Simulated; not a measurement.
**Single-point calculation, with input and output: Al2CuIr**

System: Al2CuIr (8 atoms in the cell).
Method: DFT LDA, scalar-relativistic, plane waves, PAW, no spin polarisation.

The structure derives from a Materials Project entry.

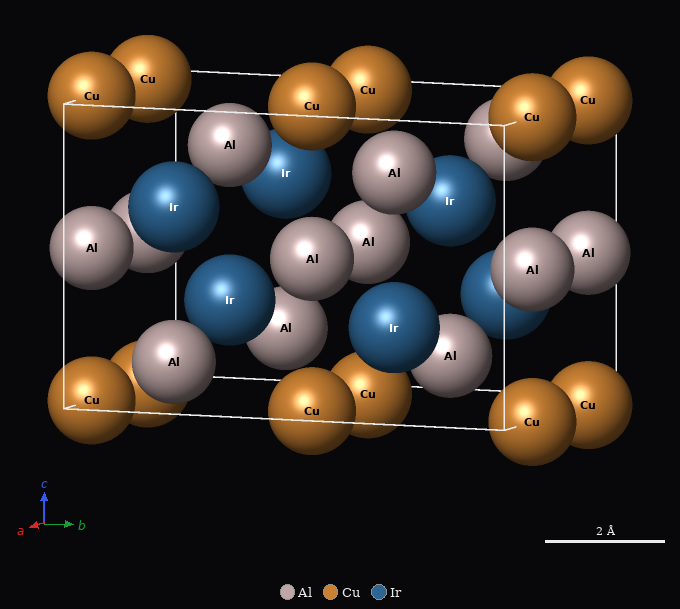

*The structure as given in the input (spheres-only view of the cell 2 times as large as that of the calculation, set on its symmetry axes, seen slightly off an axis). An atom can appear more than once, as a periodic image.*

## Summary

```json
{"quantity": "outcome", "value": "converged"}
{"quantity": "space group (tolerance 0.01 Å)", "value": "Cmme (67)"}
{"quantity": "electrons treated", "value": "84"}
{"quantity": "free energy", "value": "−38495.1399 eV"}
{"quantity": "Fermi energy", "value": "15.761 eV"}
{"quantity": "gap on the k-point mesh", "value": "none (metallic)"}
{"quantity": "pressure", "value": "−5.28 GPa"}
{"quantity": "largest force (length of the vector)", "value": "0.071 eV/Å"}
{"quantity": "hardware", "value": "2 threads of Arm Neoverse N1, 98 GiB of memory available, shared host"}
{"quantity": "wall time", "value": "2 min (CPU time 4 min)"}
{"quantity": "peak memory", "value": "0.73 GiB"}
```

## Notes

Spin–orbit coupling is left out, which matters for Ir. The cell is under a tension of 5.3 GPa at this level, so it is not at its equilibrium volume.

## Input file
```yaml
crystal:
  lattice:
    - [2.53484593, -4.02790642, 0.0]
    - [2.53484593, 4.02790642, 0.0]
    - [0.0, 0.0, 5.20304619]
  atoms:
    - { symbol: Al, position: [0.25, 0.25, 0.5] }
    - { symbol: Al, position: [0.75, 0.75, 0.5] }
    - { symbol: Al, position: [0.75, 0.25, 0.17188059] }
    - { symbol: Al, position: [0.25, 0.75, 0.82811941] }
    - { symbol: Cu, position: [0.25, 0.25, 0.0] }
    - { symbol: Cu, position: [0.75, 0.75, 0.0] }
    - { symbol: Ir, position: [0.25, 0.75, 0.31958356] }
    - { symbol: Ir, position: [0.75, 0.25, 0.68041644] }
basis:
  ecutwfc: 500
  fft_grid_basis: typed
kpoints:
  mp_grid: { grid: [8, 8, 8] }
hamiltonian:
  xc: lda
  pseudopotentials: { kind: paw }
scf:
  occupations: { method: gaussian, width: 0.05 }
output:
  forces: true
  stress: true
  eigenvalues: true
  bader: true
  write_density: true
  volumetric_format: npy
  elf: true
```

Run as:
```bash
dft run input.yaml --threads 2 --pin off --max-ram 4096MiB --backend cpu --events-out ev --progress --plain --runs-dir out
```

## What the program printed
```
Engine: dft, aarch64-unknown-linux-gnu
Pseudopotentials: kind: paw
Pseudopotential: Al, paw, valence charge 3, recommended cutoff 420 eV (normal), Al.paw
Pseudopotential: Cu, paw, valence charge 19, recommended cutoff 420 eV (normal), Cu.paw
Pseudopotential: Ir, paw, valence charge 17, recommended cutoff 420 eV (normal), Ir.paw
Functional definition: SPW92
  exchange = slater_x
  correlation = pw_c
Crystal: 8 atoms, lattice volume = 106.247 Å³
Basis set: ecut = 500 eV, 2713 PW (Γ)
Bands: 51, of which v1, the nominal top of the filled ones, is band 42 counted from 1 (41 counted from 0)
Symmetry: 8 space group operations
Space group: Cmme (ITA 67), of the structure as read, at distance tolerance 4.7e-5 Å
k-points: 105 of 512
Non-local potential: Al, projectors of the file, l = 0: 2, l = 1: 2, l = 2: 1
Non-local potential: Cu, projectors of the file, l = 0: 3, l = 1: 2, l = 2: 3, l = 3: 1
Non-local potential: Ir, projectors of the file, l = 0: 3, l = 1: 2, l = 2: 2, l = 3: 1
PAW form: soft (Blöchl's): semilocal exchange-correlation on the pseudo side does not see the compensation charge
PAW frozen core: Al, regenerated for the run's functional, and the local potential with it (the file was generated under x = pbe(κ = 0.804, μ = 0.2195149727645171), c = pbe(β = 0.06672455060314922))
PAW frozen core: Cu, regenerated for the run's functional, and the local potential with it (the file was generated under x = pbe(κ = 0.804, μ = 0.2195149727645171), c = pbe(β = 0.06672455060314922))
PAW frozen core: Ir, regenerated for the run's functional, and the local potential with it (the file was generated under x = pbe(κ = 0.804, μ = 0.2195149727645171), c = pbe(β = 0.06672455060314922))
PAW one-centre angular grid: Al, 110 points (default); XC on 64 Gauss nodes
PAW one-centre angular grid: Cu, 590 points (default); XC on 64 Gauss nodes
PAW one-centre angular grid: Ir, 590 points (default); XC on 64 Gauss nodes
Initial density: superposition of atomic densities (neutral atoms: chi_scale 0, normalization atom), corrected by the library's trained network
Initial wavefunctions: pseudopotential atomic-orbital guess
Functional: x = slater, c = lda
SCF iter   1: F=—  HF=-38495.153433 eV  |F-HF|=—  |Δ(HF+E_count)|=         —  Δρ=7.78e-3  dr2=4.20e-2  ethr=1.77e-3  ⟨swp⟩=7.6  Hψ=22126  notcnv=0  defer=29
preconditioner: auto → Kerker (q_TF=auto, 2.624 Å⁻¹)  [metal: Δε(μ)=0.032 eV  Ē_g=7.601 eV  σ=0.050 eV  W_gap=0.34  n_scr=24 (ndim 8)  ℏωp=26.0 eV  f_vac=0.000  D(μ)=0.89/eV (n_scr^D=2)]
SCF iter   2: F=—  HF=-38495.144020 eV  |F-HF|=—  |Δ(HF+E_count)|=   9.41e-3  Δρ=3.49e-3  dr2=1.31e-2  ethr=5.00e-5  ⟨swp⟩=2.0  Hψ=9992  notcnv=0  defer=305
SCF iter   3: F=—  HF=-38495.141349 eV  |F-HF|=—  |Δ(HF+E_count)|=   2.67e-3  Δρ=2.09e-3  dr2=4.73e-3  ethr=1.56e-5  ⟨swp⟩=2.4  Hψ=7706  notcnv=0  defer=305
SCF iter   4: F=—  HF=-38495.139962 eV  |F-HF|=—  |Δ(HF+E_count)|=   1.39e-3  Δρ=3.22e-4  dr2=2.04e-4  ethr=5.63e-6  ⟨swp⟩=2.0  Hψ=7710  notcnv=0  defer=305
SCF iter   5: F=—  HF=-38495.139894 eV  |F-HF|=—  |Δ(HF+E_count)|=   6.82e-5  Δρ=1.58e-4  dr2=3.01e-5  ethr=2.43e-7  ⟨swp⟩=2.0  Hψ=7804  notcnv=0  defer=305
SCF iter   6: F=—  HF=-38495.139889 eV  |F-HF|=—  |Δ(HF+E_count)|=   5.14e-6  Δρ=2.85e-5  dr2=9.49e-7  ethr=3.59e-8  ⟨swp⟩=2.0  Hψ=7080  notcnv=0  defer=305
SCF iter   7: F=-38495.139888 eV  HF=-38495.139888 eV  |F-HF|=4.95e-10  |Δ(HF+E_count)|=   2.65e-7  Δρ=5.21e-6  dr2=2.46e-8  ethr=1.19e-10  ⟨swp⟩=8.0  Hψ=22436  notcnv=0
SCF 1 converged in 7 iterations: F = -38495.139888 eV  dr2 = 2.46e-8
  greatest PAW one-centre occupation: 1.000 electrons in one spin orbital (limit 2), on the Cu atom at site 5 (counted from 0), in its partial waves of l = 0
SCF converged after 7 iterations
Free energy (F): -38495.139888 eV
Harris-Foulkes:  -38495.139888 eV  (|F-HF|=4.95e-10)
Internal energy: -38495.138621 eV  (E = F + TS)
E sigma→0 (E₀):  -38495.139255 eV
Entropy (-TS):   -0.001268 eV (-0.158 meV/atom)
Fermi energy:    15.761322 eV
--- Per-component energies (eV) ---
  E_band       = -1174.792714
  E_kinetic    = 1954.678379
  E_local      = -14272.707709  (includes V_loc(G=0)·N_el)
  E_nonlocal   = 988.845612
  E_hartree    = 6254.041007
  E_xc         = -875.912745
  E_vxc        = -957.812601  (∫ρ·V_xc dr)
  E_paw        = -22866.072252  (= ΣΔE_a)
  E_vpaw       = -1395.874709  (= ΣTr[D̂ρ^β])
  E_aug_tail   = 0.000171  (compensation charges beyond the density's cutoff)
  E_ewald      = -9679.956474
  E_core_change = 1.945391  (= ΣΔE_core)
  E_smearing   = -0.001268  (= −TS)
  E_closure    = -0.000000  (closes the sum)
  Σ components = -38495.139888   (vs F -38495.139888, Δ=0.00e0)
--- Forces (eV/Å), atoms counted from 1 ---
  atom   1  Al     0.00000000     0.00000000    -0.00000000
  atom   2  Al     0.00000000    -0.00000000     0.00000000
  atom   3  Al     0.00000000    -0.00000000    -0.07126984
  atom   4  Al     0.00000000     0.00000000     0.07126984
  atom   5  Cu     0.00000000    -0.00000000    -0.00000000
  atom   6  Cu     0.00000000     0.00000000     0.00000000
  atom   7  Ir     0.00000000    -0.00000000    -0.03628753
  atom   8  Ir     0.00000000     0.00000000     0.03628753
  max |Σ_I F_I| component: 0.00e0 eV/Å
--- Stress (GPa, compression-positive) ---
       -5.182754       0.000000       0.000000
        0.000000      -5.601496      -0.000000
        0.000000      -0.000000      -5.047863
  P = ⅓ Tr σ = -5.2774 GPa (-52.774 kbar)
--- Band table (eV; the first three rows and the last of 105) ---
  k-point 0: bands = ["-97.1747", "-97.1694", "-76.8349", "-76.8325", "-55.0050", "-54.9998", "-54.9994", "-54.9943", "-54.9876", "-54.9245", "-33.7257", "-33.7186", "-33.6816", "-33.6757", "-33.6546", "-33.6224", "3.9311", "8.2155", "8.6316", "9.2436", "10.1679", "10.2444", "10.6629", "10.6684", "10.8250", "11.2997", "11.5670", "11.8004", "11.8504", "11.8767", "11.9472", "11.9528", "12.2880", "12.3672", "12.3818", "12.5091", "12.7098", "12.8265", "13.1610", "13.2937", "13.6744", "13.7394", "16.9213", "17.7418", "18.3601", "18.4558", "18.8794", "19.3652", "19.4101", "19.4386", "20.0529"]
  k-point 1: bands = ["-97.1747", "-97.1694", "-76.8349", "-76.8325", "-55.0050", "-54.9998", "-54.9994", "-54.9943", "-54.9876", "-54.9245", "-33.7257", "-33.7186", "-33.6815", "-33.6756", "-33.6549", "-33.6225", "4.0246", "7.8237", "8.8205", "9.3061", "9.9953", "10.4395", "10.5908", "10.7276", "10.8394", "11.3109", "11.4859", "11.5635", "11.7734", "11.8417", "11.8544", "11.9216", "12.1622", "12.3289", "12.4116", "12.5399", "12.7489", "12.9467", "13.2229", "13.5414", "14.0465", "14.0604", "16.9077", "17.7434", "17.8993", "18.1163", "18.7460", "19.1485", "19.1767", "19.2312", "19.9346"]
  k-point 2: bands = ["-97.1747", "-97.1694", "-76.8349", "-76.8325", "-55.0050", "-54.9998", "-54.9994", "-54.9943", "-54.9876", "-54.9245", "-33.7257", "-33.7186", "-33.6812", "-33.6753", "-33.6556", "-33.6227", "4.2999", "7.0764", "9.1198", "9.4858", "10.0131", "10.4908", "10.5004", "10.7938", "10.8899", "11.2833", "11.3351", "11.3697", "11.3697", "11.6060", "11.6540", "11.8167", "11.8562", "12.3049", "12.3759", "12.7457", "13.1197", "13.1425", "13.2082", "14.1683", "14.7215", "15.0064", "16.8781", "17.1217", "17.5133", "17.7478", "18.4857", "18.5879", "18.7246", "18.8557", "19.4916"]
  k-point 104: bands = ["-97.1747", "-97.1694", "-76.8349", "-76.8324", "-55.0050", "-54.9999", "-54.9995", "-54.9942", "-54.9876", "-54.9245", "-33.7274", "-33.7186", "-33.6803", "-33.6755", "-33.6564", "-33.6231", "7.2607", "7.2905", "7.7473", "7.9758", "9.1505", "9.6767", "10.4940", "10.6918", "10.7605", "10.9687", "10.9734", "11.0043", "11.4517", "11.6116", "11.6336", "12.1445", "12.2021", "12.2865", "12.5096", "12.6213", "12.6719", "12.7957", "13.1826", "13.3355", "13.7038", "14.3112", "15.5678", "16.2072", "19.2318", "19.7648", "20.7901", "21.1748", "21.1817", "21.4452", "21.6966"]
--- Bader charges: 8 sites ---
  site symbol  charge [e]  shift [e]
     0     Al      1.8417     0.0003
     1     Al      1.8418     0.0003
     2     Al      1.8361     0.0006
     3     Al      1.8361     0.0006
     4     Cu     -0.6308     0.0021
     5     Cu     -0.6307     0.0021
     6     Ir     -3.0471     0.0012
     7     Ir     -3.0471     0.0012
  estimated error of the sums over rays = 1.0e-3 e
```

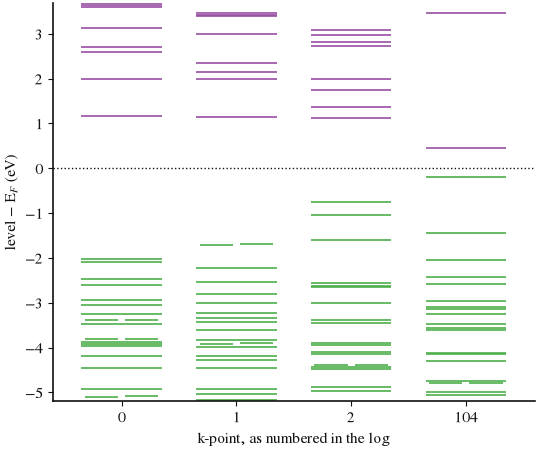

*Kohn–Sham levels near the Fermi level (dotted) at the few k-points that the log prints; levels within 0.02 eV of each other stand side by side.*

The system is metallic on the full mesh.
